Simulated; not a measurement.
Run report: Be2Se, single-point calculation

- system: Be2Se, multiplicity 5
- method: UKS PBE0-D4/def2-TZVP

The geometry comes from this level: r2SCAN-D4/def2-TZVP.

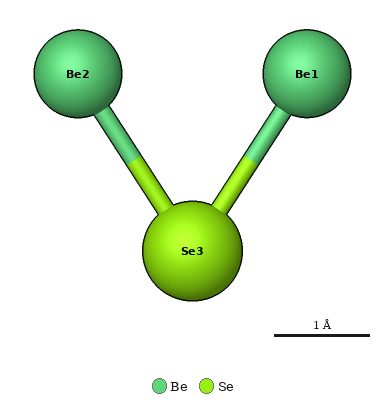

**Figure 1.** The input geometry (ball-and-stick view, seen on its broad side; atoms are numbered from 1 in the order of the input). Sticks mark near contacts. Bond lengths as drawn: Be–Se 2.23 Å.

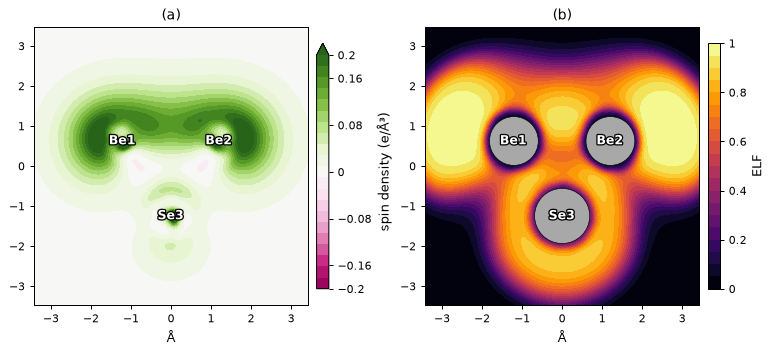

**Figure 2.** (a) spin density (α minus β); (b) electron localisation function on the molecular plane. Grey discs, where drawn, cover atomic cores. The section cuts through Be and Se sites. Be–Se (2.23 Å): the ELF peaks at about 0.85 in the valence shell of Se, 1.2 Å from its nucleus, and is about 0.85 at the midpoint. The unpaired spin (4 electrons) lies mostly on Be1 (about 1.4), Be2 (about 1.4) and Se3 (about 1.2), in electrons by Hirshfeld's partition.

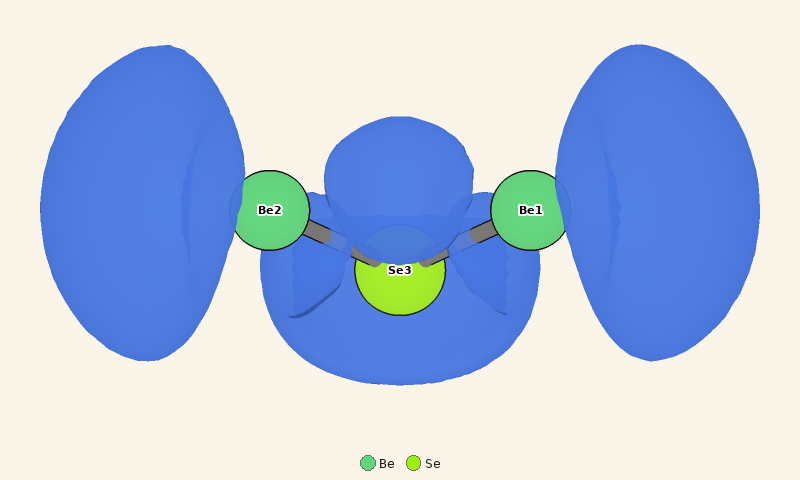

**Figure 3.** Isosurface of the ELF at 0.8 (blue), seen from the side. Only the valence region is drawn (cores and ρ < 0.01 e/Å³ removed). Profiles from the grid: Be–Se (2.23 Å): the ELF peaks at about 0.85 in the valence shell of Se, 1.2 Å from its nucleus, and is about 0.85 at the midpoint.

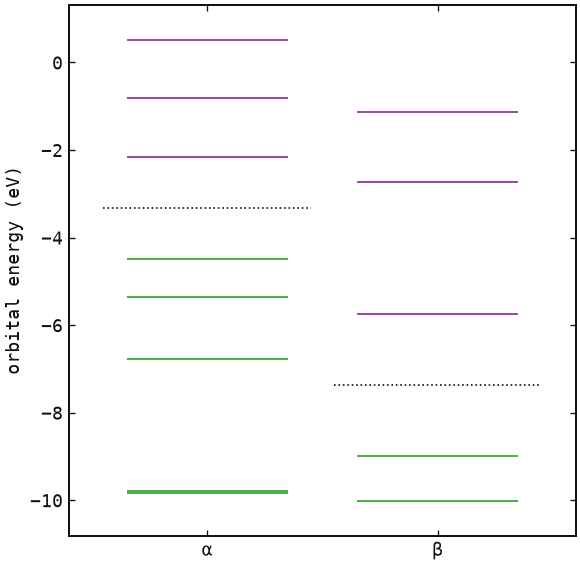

**Figure 4.** Orbital energies near the frontier for α and β spins; the dotted line parts filled from empty levels, and levels within 0.02 eV of each other stand side by side. α: highest filled −4.49 eV, lowest empty −2.15 eV, 2.34 eV apart; β: highest filled −8.99 eV, lowest empty −5.74 eV, 3.25 eV apart.

These pictures come from the run below.

## Input
```yaml
crystal:
  periodic: [false, false, false]
  atoms:
    - {symbol: Be, position_ang: [0.552676, -1.152317, 0.458303]}
    - {symbol: Be, position_ang: [-0.729087, 0.120460, -1.138968]}
    - {symbol: Se, position_ang: [0.176401, 1.031847, 0.680665]}
basis:
  gaussian: {orbitals: def2-TZVP, initial_orbitals: start.molden}
magnetization: {spin_polarized: true, initial_magnetization: 4}
hamiltonian: {xc: pbe0, dispersion: d4}
output: {orbitals: {seedname: orbitals}}
```

Command:
```bash
dft run in.yaml --threads 4 --pin off --events-out ev --progress --plain --max-ram 3916MiB
```

## Log
```
Functional definition: PBE0
  name "PBE0"
  cite "Adamo & Barone, J. Chem. Phys. 110, 6158 (1999) doi:10.1063/1.478522"
  cite "Perdew, Burke & Ernzerhof, Phys. Rev. Lett. 77, 3865 (1996) doi:10.1103/PhysRevLett.77.3865"
  parent pbe
  parameter a = 0.25
  parameter kappa = 0.804
  parameter beta = 0.06672455060314922
  exchange = (1 - a)*pbe_x(kappa = kappa, mu = beta*pi^2/3) + a*exact_x
  correlation = pbe_c(beta = beta)
694 factors; their error is unknown
mean field evaluation 1: about -66138.2279 eV, gradient 4.4e0 eV
mean field evaluation 2: about -66138.2532 eV, gradient 4.1e-2 eV
mean field evaluation 4: about -66138.6666 eV, gradient 3.1e-4 eV
mean field evaluation 8: about -66137.6768 eV, gradient 6.7e0 eV
mean field evaluation 16: about -66138.6666 eV, gradient 3.8e-2 eV
mean field evaluation 32: about -66138.6666 eV, gradient 9.4e-6 eV
mean field -66138.66663648 eV, -2430.5511684921 hartree, gradient 9.4e-6 eV, S^2 6.004130; 3 other end points of the search recorded, 0 dependent functions left out
reference -66138.66667011 eV, -2430.5511697282 hartree; 23, 19 occupied and 63, 67 virtual orbitals, 694 factors
Total energy: -66138.71523806 eV, -2430.5529545674 hartree
```

## Results in brief

```csv
quantity,value
outcome,converged
total energy,−66138.7152 eV
mean-field energy,−66138.6667 eV
dispersion energy,−0.0486 eV
⟨S²⟩,6.004
SCF solution under orbital rotations,stable
HOMO (either spin),−4.49 eV
LUMO (either spin),−5.74 eV
hardware,"4 threads of Intel Xeon @ 2.50GHz, 15 GiB of memory available, shared host"
wall time,1.4 s (CPU time 4.7 s)
peak memory,0.19 GiB
```
